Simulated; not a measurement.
# MoPO₅: crystal structure

MoPO₅, tetragonal, space group P4/n (No. 85); a = 6.214 Å and c = 4.281 Å. Cell and atoms were relaxed with PBE with D4 dispersion.

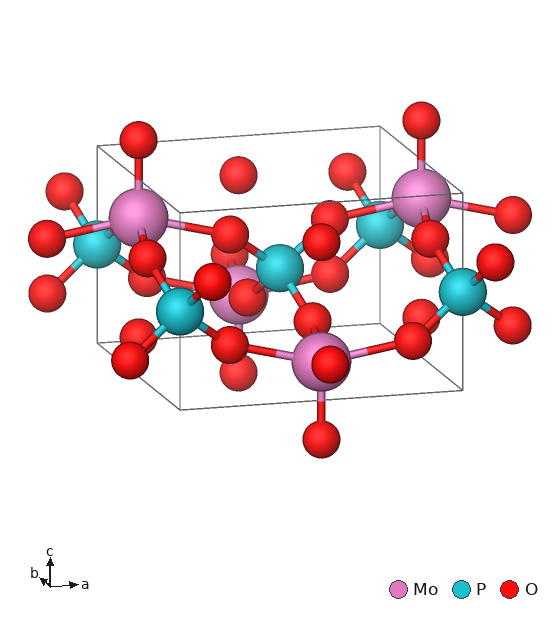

The frame is the conventional cell. Atoms beyond the cell are drawn where they complete the neighbours of those inside.

**How many O atoms surround each Mo, and how are they arranged?** Five O, at the corners of a distorted square pyramid, one at 1.69 Å and four at 1.98 Å.

**By how many O atoms is P surrounded, and in which shape?** Four O, at the corners of a regular tetrahedron, 1.54 Å away.

Measured cost: 4.3 min on 4 threads of Intel Xeon Platinum 8259CL at 2.50GHz (Skylake/Cascade Lake), shared host (cell relaxation, PBE+D4, spin-polarised, MoPO5, 14 atoms, k-mesh 4×4×6, cutoff 420 eV).
